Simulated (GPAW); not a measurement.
**The (100) face of wurtzite AlN (16-atom slab): surface electronic structure**

How far below the vacuum do the levels of the (100) face of wurtzite AlN (16-atom slab) lie, and where along the normal do they sit?

Program: GPAW 26.7.0. Level of theory: DFT, PBEsol, PAW datasets of GPAW, plane waves, scalar-relativistic. Results are calculated unless marked as measured.

### 1. The structure

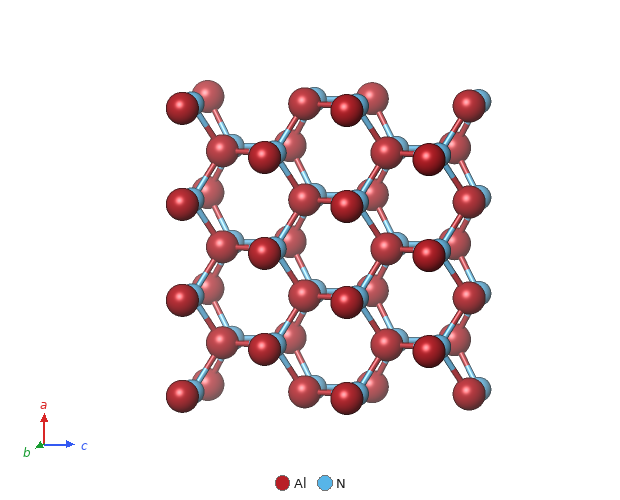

The starting structure, seen from the side, with the c axis across the page (aluminium red, nitrogen blue). 3×1×1 cells are drawn. Some periodic images of atoms are drawn too.

The cell holds 16 atoms: 8 Al and 8 N. Cell: a = 3.113 Å, b = 4.981 Å, c = 21.986 Å, α = 90.0°, β = 90.0°, γ = 90.0°. It derives from AlN. How the cell was made: stoichiometric; both faces alike; atoms in the cell: 16. Regions: L1, 2 atoms (1 N and 1 Al); L2, 2 atoms (1 N and 1 Al); L3, 2 atoms (1 Al and 1 N); mid, 4 atoms (2 Al and 2 N); rest, 6 atoms (3 Al and 3 N). Vacuum lies along c.

Coordinates:

```cif
data_structure
_symmetry_space_group_name_H-M 'P 1'
_symmetry_Int_Tables_number 1
_cell_length_a 3.1130
_cell_length_b 4.9810
_cell_length_c 21.9865
_cell_angle_alpha 90.000
_cell_angle_beta 90.000
_cell_angle_gamma 90.000
_cell_volume 340.92
loop_
_atom_site_label
_atom_site_type_symbol
_atom_site_fract_x
_atom_site_fract_y
_atom_site_fract_z
_atom_site_occupancy
Al1 Al 0.00000 0.50000 0.70436 1
N2 N 0.00000 0.12000 0.70436 1
Al3 Al 0.50000 0.00000 0.66349 1
N4 N 0.50000 0.62000 0.66349 1
N5 N 0.50000 0.12000 0.58175 1
Al6 Al 0.50000 0.50000 0.58175 1
Al7 Al 0.00000 0.00000 0.54087 1
N8 N 0.00000 0.62000 0.54087 1
Al9 Al 0.00000 0.50000 0.45913 1
N10 N 0.00000 0.12000 0.45913 1
Al11 Al 0.50000 0.00000 0.41825 1
N12 N 0.50000 0.62000 0.41825 1
Al13 Al 0.50000 0.50000 0.33651 1
N14 N 0.50000 0.12000 0.33651 1
N15 N 0.00000 0.62000 0.29564 1
Al16 Al 0.00000 0.00000 0.29564 1
```

### 2. Relaxing the atoms

Levels and vacuum steps follow bond lengths, so the atoms are relaxed first. 8 atoms are held to stand for the bulk.

Input file run.py:

```python
import json
import numpy as np
from ase import Atoms
from ase.parallel import paropen
from gpaw import GPAW, PW, FermiDirac, Mixer, MixerDif, setup_paths
from ase.constraints import FixAtoms
from ase.optimize import BFGS

setup_paths.insert(0, '.')
atoms = Atoms(['Al', 'N', 'Al', 'N', 'N', 'Al', 'Al', 'N', 'Al', 'N', 'Al', 'N', 'Al', 'N', 'N', 'Al'],
              cell=[[3.113, 0.0, 0.0], [0.0, 4.981, 0.0], [0.0, 0.0, 21.986457]],
              scaled_positions=[[1.0, 0.5, 0.704363], [1.0, 0.12, 0.704363], [0.5, 0.0, 0.663491], [0.5, 0.62, 0.663491], [0.5, 0.12, 0.581745], [0.5, 0.5, 0.581745], [1.0, 0.0, 0.540873], [1.0, 0.62, 0.540873], [1.0, 0.5, 0.459127], [1.0, 0.12, 0.459127], [0.5, 0.0, 0.418255], [0.5, 0.62, 0.418255], [0.5, 0.5, 0.336509], [0.5, 0.12, 0.336509], [1.0, 0.62, 0.295637], [1.0, 0.0, 0.295637]],
              pbc=(True, True, True))
params = dict(mode=PW(500),
              xc='PBEsol',
              kpts={'size': (8, 4, 1), 'gamma': True},
              occupations=FermiDirac(0.02),
              nbands=-13,
              maxiter=200,
              txt='gs.txt',
              mixer=Mixer(0.05, 8, 80))
atoms.set_constraint(FixAtoms([4, 5, 6, 7, 8, 9, 10, 11]))
atoms.calc = calc = GPAW(**params)
opt = BFGS(atoms, trajectory='relax.traj', logfile='relax.log')
done = opt.run(fmax=0.03, steps=45)
atoms.get_potential_energy()
ef = calc.get_fermi_level()
nk, ns = len(calc.get_ibz_k_points()), calc.get_number_of_spins()
out = dict(free=atoms.get_potential_energy(force_consistent=True), ef=ef, nel=calc.get_number_of_electrons(), cell=atoms.cell[:], frac=atoms.get_scaled_positions(wrap=False),
           eig=[[calc.get_eigenvalues(k, s) for k in range(nk)] for s in range(ns)], forces=atoms.get_forces(apply_constraint=False), done=bool(done))
out['v'] = calc.get_electrostatic_potential().mean(axis=(0, 1))
with paropen('out.json', 'w') as f:
    json.dump(out, f, default=lambda a: a.tolist())
```

On the command line:

```sh
$ gpaw-setup -f PBEsol Al > setup.log
$ gpaw-setup -f PBEsol N > setup.log
$ OMP_NUM_THREADS=1 mpirun -n 4 gpaw python run.py > run.log
```

The log of the run:

```text
__  _  _
 | _ |_)|_||  |
 |__||  | ||/\| - 26.7.0

units:  Angstrom and eV
cores:  4
OpenMP: True

Versions:

Paths:

Git-hashes:

OMP_NUM_THREADS: 1

Environment variables:
  GPAW_CPUPY:          False
  GPAW_DEBUG:          False
  GPAW_MPI_BACKEND:    cgpaw
  GPAW_MPI_OPTIONS:    None
  GPAW_NO_C_EXTENSION: False
  GPAW_NO_GPU_MPI:     False
  GPAW_TRACE:          False
  GPAW_USE_GPUS:       False

Input parameters:
  mode=PW(ecut=500.0),
  kpts=MonkhorstPack(size=(8, 4, 1), gamma=True),
  maxiter=200,
  mixer=Pulay(name='pulay', nmaxold=8, beta=0.05, weight=80, sigma=0.015, g_ss=None),
  nbands=-13,
  occupations=Occupations(name='fermi-dirac', width=0.02, fixmagmom=False),
  xc=XC(name='PBEsol')

Diagonalizing LCAO Hamiltonian
Converting LCAO to pw mode
    .-------.
   /|       |
  / |       |
 *  |       |
 |  |       |
 |  |       |
 |  |       |
 |  |       |
 |  |       |
 |Al|       |
 |  |  N    |
 N  |       |
 |  |Al     |
 |  |  Al   |
 | N|N      |
 Al |       |
 |Al|       |
 N  |  N    |
 |  |       |
 |  |AlAl   |
 | N|       |
 |  |N      |
 Al |       |
 |  |       |
 |  |       |
 |  |       |
 |  |       |
 |  .-------.
 | /       /
 |/       /
 *-------*

Atoms  # Å, Bohr magnetons
|    | symbol |        x |        y |         z |    initial magnetic moments |
|----|--------|----------|----------|-----------|-----------------------------|
|  0 |     Al | 3.113000 | 2.490500 | 15.486447 | ( 0.0000,  0.0000,  0.0000) |
|  1 |      N | 3.113000 | 0.597720 | 15.486447 | ( 0.0000,  0.0000,  0.0000) |
|  2 |     Al | 1.556500 | 0.000000 | 14.587816 | ( 0.0000,  0.0000,  0.0000) |
|  3 |      N | 1.556500 | 3.088220 | 14.587816 | ( 0.0000,  0.0000,  0.0000) |
|  4 |      N | 1.556500 | 0.597720 | 12.790511 | ( 0.0000,  0.0000,  0.0000) |
|  5 |     Al | 1.556500 | 2.490500 | 12.790511 | ( 0.0000,  0.0000,  0.0000) |
|  6 |     Al | 3.113000 | 0.000000 | 11.891881 | ( 0.0000,  0.0000,  0.0000) |
|  7 |      N | 3.113000 | 3.088220 | 11.891881 | ( 0.0000,  0.0000,  0.0000) |
|  8 |     Al | 3.113000 | 2.490500 | 10.094576 | ( 0.0000,  0.0000,  0.0000) |
|  9 |      N | 3.113000 | 0.597720 | 10.094576 | ( 0.0000,  0.0000,  0.0000) |
| 10 |     Al | 1.556500 | 0.000000 |  9.195946 | ( 0.0000,  0.0000,  0.0000) |
| 11 |      N | 1.556500 | 3.088220 |  9.195946 | ( 0.0000,  0.0000,  0.0000) |
| 12 |     Al | 1.556500 | 2.490500 |  7.398641 | ( 0.0000,  0.0000,  0.0000) |
| 13 |      N | 1.556500 | 0.597720 |  7.398641 | ( 0.0000,  0.0000,  0.0000) |
| 14 |      N | 3.113000 | 3.088220 |  6.500010 | ( 0.0000,  0.0000,  0.0000) |
| 15 |     Al | 3.113000 | 0.000000 |  6.500010 | ( 0.0000,  0.0000,  0.0000) |

Unit cell  # Å
| periodic |        x |        y |         z |   lengths |    angles |
|----------|----------|----------|-----------|-----------|-----------|
|      yes | 3.113000 | 0.000000 |  0.000000 |  3.113000 | 90.000000 |
|      yes | 0.000000 | 4.981000 |  0.000000 |  4.981000 | 90.000000 |
|      yes | 0.000000 | 0.000000 | 21.986457 | 21.986457 | 90.000000 |

Number of symmetries: 2
Symmetry operations  # r_c * U_cc + t_c -> r_c
|   | kind |            matrix            |
|---|------|------------------------------|
| 0 |  E   |  1, 0, 0,  0, 1, 0,  0, 0, 1 |
| 1 |  σ   | -1, 0, 0,  0, 1, 0,  0, 0, 1 |

BZ-sampling:
  Number of BZ points: 32
  Number of IBZ points: 15

  Monkhorst-Pack size: [8, 4, 1]
  Monkhorst-Pack shift: [0.0625, 0.125, 0.0]

K-points  # in reciprocal-cell coordinates
|     |                                coordinates |     weight |
|-----|--------------------------------------------|------------|
|   0 | (  0.00000000,   0.00000000,   0.00000000) | 0.03125000 |
|   1 | (  0.00000000,   0.25000000,   0.00000000) | 0.06250000 |
|   2 | (  0.00000000,   0.50000000,   0.00000000) | 0.03125000 |
|   3 | (  0.12500000,   0.00000000,   0.00000000) | 0.06250000 |
|   4 | (  0.12500000,   0.25000000,   0.00000000) | 0.12500000 |
|   5 | (  0.12500000,   0.50000000,   0.00000000) | 0.06250000 |
|   6 | (  0.25000000,   0.00000000,   0.00000000) | 0.06250000 |
|   7 | (  0.25000000,   0.25000000,   0.00000000) | 0.12500000 |
|   8 | (  0.25000000,   0.50000000,   0.00000000) | 0.06250000 |
|   9 | (  0.37500000,   0.00000000,   0.00000000) | 0.06250000 |
| ... |                                            |            |
|  14 | (  0.50000000,   0.50000000,   0.00000000) | 0.03125000 |

Plane wave coefficients: 8693
Cutoff: 500.0 eV

Spin-components: 1 (collinear spins)
Bands:           45
Projectors:      80
Spin-degeneracy: 2
Datatype:        complex128

  Storage: CPU
  Wave functions: 93_884_400 bytes (23_471_100 per core)
  Projectors: 73_021_200 bytes (18_255_300 per core)

Parallelization:
  kpt:    4
  domain: 1
  band:   1

Density:
  Valence electrons: 64.0
  Components: 1
  Grid points: [ 18  27 120]
  Charge: 0.0  # |e|

Potential:
  Grid points: [ 18  27 120]

species:
  Al:
    name:    Aluminium
    Z:       13.0
    valence: 3
    core:    10
    charge:  0.0  # [|e|]
    compensation charges:
      type: gauss
      rc: 0.34  # [Å]
      lmax: 2
    cutoffs:
      filter: 1.91  # [Å]
      core: 2.36  # [Å]
    projectors
    | kind |    occ | energy [eV] | rcut [Å] |
    |------|--------|-------------|----------|
    |   3s |  2.000 |      -7.715 |    1.085 |
    |   3p |  1.000 |      -2.689 |    1.085 |
    |    s |        |      19.497 |    1.085 |
    |    p |        |      24.522 |    1.085 |
    |    d |        |       0.000 |    1.085 |

    Using partial waves for Al as LCAO basis

  N:
    name:    Nitrogen
    Z:       7.0
    valence: 5
    core:    2
    charge:  0.0  # [|e|]
    compensation charges:
      type: gauss
      rc: 0.18  # [Å]
      lmax: 2
    cutoffs:
      filter: 1.11  # [Å]
      core: 0.96  # [Å]
    projectors
    | kind |    occ | energy [eV] | rcut [Å] |
    |------|--------|-------------|----------|
    |   2s |  2.000 |     -18.455 |    0.603 |
    |   2p |  3.000 |      -7.035 |    0.529 |
    |    s |        |       8.756 |    0.603 |
    |    p |        |      20.177 |    0.529 |
    |    d |        |       0.000 |    0.577 |

    Using partial waves for N as LCAO basis

Reference energy: -64528.782533  # eV

eigensolver:
  PPCG
  Converge bands: occupied
  niter=2

density mixing:
  Pulay-Mixer
  Linear mixing parameters: 0.05
  Old densities: 8
  Fourier metric: weight=80, sigma=0.015

occupation numbers:
  Fermi-Dirac:
    width: 0.0200  # eV

poisson solver:
  ecut: 4000.0  # eV

xc functional:
  name: PBEsol with 2 nearest neighbor stencil

[...]
|  |Al     |
 |  |  Al   |
 | N|N      |
 Al |       |
 |Al|       |
 N  |  N    |
[...]
|  AAlAl   |
 | N|       |
 |  |N      |
[...]
|  .-------.
 | /       /
 |/       /
 *-------*

Atoms  # Å, Bohr magnetons
|    | symbol |        x |         y |         z |    initial magnetic moments |
|----|--------|----------|-----------|-----------|-----------------------------|
[...]
Unit cell  # Å
| periodic |        x |        y |         z |   lengths |    angles |
|----------|----------|----------|-----------|-----------|-----------|
|      yes | 3.113000 | 0.000000 |  0.000000 |  3.113000 | 90.000000 |
|      yes | 0.000000 | 4.981000 |  0.000000 |  4.981000 | 90.000000 |
|      yes | 0.000000 | 0.000000 | 21.986457 | 21.986457 | 90.000000 |

Initialization done in: 0.720 s

convergence criteria:
- Maximum [total energy] change in last 3 cyles: 0.0005 eV / valence electron
- Maximum integral of absolute [dens]ity change: 0.0001 electrons / valence electron
- Maximum integral of absolute [eigenst]ate change: 4e-08 eV^2 / valence electron
maximum number of iterations: 200

SCF iterations
|iter     |     time |      energy | eigst |  dens |
|---------|----------|-------------|-------|-------|
|iter:   1|     453s | -115.638101c| -3.14 |       |
[...]
|iter:  10|     480s | -115.632254c| -7.75c| -4.19c|

Converged in 10 steps
SCF loop duration: 30.022 s (3.002 s/step)
Energy contributions relative to reference atoms: (reference = -64528.782533)

Energy contributions:
  Kinetic:         115.227907
  Coulomb:         -92.646662
  Zero:             -0.552441
  External:          0.000000
  Xc:             -137.661058
  Entropy:          -0.000000
  Spinorbit:         0.000000
  ----------------------------
  Free energy:    -115.632254
  Extrapolated:   -115.632254

dipole moment: (-52.201343, -23.932616, -0.002074)  # |e|*Ang

Fermi level: 1.495
Eigenvalues  # (at kpt = [0.000, 0.000, 0.000])
| band index |      eig [eV] | occ [0-2] |
|------------|---------------|-----------|
[...]
|        ... |               |           |
[...]
|        ... |               |           |
[...]
Gap: 2.593 eV
Transition (v -> c):
  (s=0, k=3, n=31, [0.12, 0.00, 0.00]) -> (s=0, k=0, n=32, [0.00, 0.00, 0.00])
Direct/indirect transitions are different
Direct gap: 2.670 eV
Transition at: (s=0, k=0, n=31, [0.00, 0.00, 0.00])

Forces  # eV/Ang
|       x |        y |        z |
|---------|----------|----------|
[...]
Force computation time: 0.733  # s
    .-------.
   /|       |
  / |       |
 *  |       |
[...]
|  |       |
 |  |       |
 |Al|  N    |
 N  |       |
 |  |Al     |
 |  |  Al   |
 | N|N      |
 Al |       |
 |Al|       |
 N  |  N    |
 |  |       |
 |  AAlAl   |
 | N|       |
 |  |N      |
 |  |       |
 |  |       |
 |  |       |
 |  |       |
 |  |       |
 |  .-------.
 | /       /
 |/       /
 *-------*

Atoms  # Å, Bohr magnetons
|    | symbol |        x |         y |         z |    initial magnetic moments |
|----|--------|----------|-----------|-----------|-----------------------------|
|  0 |     Al | 3.113000 |  2.382925 | 15.271669 | ( 0.0000,  0.0000,  0.0000) |
|  1 |      N | 3.113000 |  0.620511 | 15.474131 | ( 0.0000,  0.0000,  0.0000) |
|  2 |     Al | 1.556500 |  0.054296 | 14.673045 | ( 0.0000,  0.0000,  0.0000) |
|  3 |      N | 1.556500 |  3.128420 | 14.622461 | ( 0.0000,  0.0000,  0.0000) |
|  4 |      N | 1.556500 |  0.597720 | 12.790511 | ( 0.0000,  0.0000,  0.0000) |
|  5 |     Al | 1.556500 |  2.490500 | 12.790511 | ( 0.0000,  0.0000,  0.0000) |
|  6 |     Al | 3.113000 |  0.000000 | 11.891881 | ( 0.0000,  0.0000,  0.0000) |
|  7 |      N | 3.113000 |  3.088220 | 11.891881 | ( 0.0000,  0.0000,  0.0000) |
|  8 |     Al | 3.113000 |  2.490500 | 10.094576 | ( 0.0000,  0.0000,  0.0000) |
|  9 |      N | 3.113000 |  0.597720 | 10.094576 | ( 0.0000,  0.0000,  0.0000) |
| 10 |     Al | 1.556500 |  0.000000 |  9.195946 | ( 0.0000,  0.0000,  0.0000) |
| 11 |      N | 1.556500 |  3.088220 |  9.195946 | ( 0.0000,  0.0000,  0.0000) |
| 12 |     Al | 1.556500 |  2.545585 |  7.313288 | ( 0.0000,  0.0000,  0.0000) |
| 13 |      N | 1.556500 |  0.638529 |  7.364119 | ( 0.0000,  0.0000,  0.0000) |
| 14 |      N | 3.113000 |  3.112613 |  6.512466 | ( 0.0000,  0.0000,  0.0000) |
| 15 |     Al | 3.113000 | -0.106355 |  6.714716 | ( 0.0000,  0.0000,  0.0000) |

Unit cell  # Å
| periodic |        x |        y |         z |   lengths |    angles |
|----------|----------|----------|-----------|-----------|-----------|
|      yes | 3.113000 | 0.000000 |  0.000000 |  3.113000 | 90.000000 |
|      yes | 0.000000 | 4.981000 |  0.000000 |  4.981000 | 90.000000 |
|      yes | 0.000000 | 0.000000 | 21.986457 | 21.986457 | 90.000000 |

Initialization done in: 0.743 s

convergence criteria:
- Maximum [total energy] change in last 3 cyles: 0.0005 eV / valence electron
- Maximum integral of absolute [dens]ity change: 0.0001 electrons / valence electron
- Maximum integral of absolute [eigenst]ate change: 4e-08 eV^2 / valence electron
maximum number of iterations: 200

SCF iterations
|iter     |     time |      energy | eigst |  dens |
|---------|----------|-------------|-------|-------|
|iter:   1|     485s | -115.637442c| -3.41 |       |
|iter:   2|     488s | -115.636838c| -5.06 | -2.78 |
|iter:   3|     491s | -115.634883c| -4.21 | -2.84 |
|iter:   4|     494s | -115.634904c| -5.82 | -3.17 |
|iter:   5|     497s | -115.634762c| -5.88 | -3.14 |
|iter:   6|     500s | -115.634632c| -5.32 | -3.32 |
|iter:   7|     503s | -115.634625c| -6.07 | -3.67 |
|iter:   8|     506s | -115.634617c| -6.56 | -3.75 |
|iter:   9|     509s | -115.634614c| -6.91 | -3.92 |
|iter:  10|     512s | -115.634612c| -7.51c| -4.26c|

Converged in 10 steps
SCF loop duration: 30.086 s (3.009 s/step)
Energy contributions relative to reference atoms: (reference = -64528.782533)

Energy contributions:
  Kinetic:         113.901526
  Coulomb:         -91.582242
  Zero:             -0.551445
  External:          0.000000
  Xc:             -137.402452
  Entropy:           0.000000
  Spinorbit:         0.000000
  ----------------------------
  Free energy:    -115.634612
  Extrapolated:   -115.634612

dipole moment: (-52.201859, -23.888658, 0.001060)  # |e|*Ang

Fermi level: 1.495
Eigenvalues  # (at kpt = [0.000, 0.000, 0.000])
| band index |      eig [eV] | occ [0-2] |
|------------|---------------|-----------|
[...]
|        ... |               |           |
[...]
|         33 |         3.153 |     0.000 |
|         34 |         5.105 |     0.000 |
|         35 |         5.492 |     0.000 |
|         36 |         5.636 |     0.000 |
|         37 |         5.847 |     0.000 |
|         38 |         5.986 |     0.000 |
|         39 |         6.494 |     0.000 |
|        ... |               |           |
|         44 |         7.732 |     0.000 |

Gap: 2.580 eV
Transition (v -> c):
  (s=0, k=3, n=31, [0.12, 0.00, 0.00]) -> (s=0, k=0, n=32, [0.00, 0.00, 0.00])
Direct/indirect transitions are different
Direct gap: 2.655 eV
Transition at: (s=0, k=0, n=31, [0.00, 0.00, 0.00])

Forces  # eV/Ang
|       x |        y |        z |
|---------|----------|----------|
[...]
| 0.00000 |  0.27849 | -0.34772 |  # Al   8
| 0.00000 | -0.13882 | -0.38539 |  # N    9
| 0.00000 | -0.00195 |  0.43692 |  # Al  10
| 0.00000 | -0.11441 | -0.03896 |  # N   11
| 0.00000 | -0.00519 | -0.01114 |  # Al  12
| 0.00000 | -0.01134 |  0.01375 |  # N   13
| 0.00000 | -0.00235 |  0.00272 |  # N   14
| 0.00000 |  0.00592 | -0.00225 |  # Al  15

Force computation time: 0.723  # s

timing:  # [seconds]
  Total:  518.494  # ━━━━━━━━━━━━━━━━━━━━━━━━━━━━━━━━━━━━━━━━━━━━━━━━━━━━━━━━
  Init:     1.783  #
  SCF:    491.903  # ━━━━━━━━━━━━━━━━━━━━━━━━━━━━━━━━━━━━━━━━━━━━━━━━━━━━━
  Forces:  12.341  # ━╸
  Move:    11.576  # ━╸

Max RSS: 320.707  # MiB
```

Run time: 8.7 min. Hardware: 4 MPI ranks of Arm Neoverse V2, shared host; 35 min of CPU time.

(Continued in part 2 of 3.)

[Logs are printed without paths, hosts, clocks, repeated set-up lines and the standing remarks that a program may print on its own settings, such as how far it seeks lower states.]

[Hosts, paths, dates, database ids (printed as entryN), source tags and the programs' standing remarks are cut or masked in the printed files.]

[Maps of the electrostatic potential energy from the unnamed code leave out the sawtooth potential of an applied field or a dipole correction, so their vacuum need not be flat; work functions include it.]
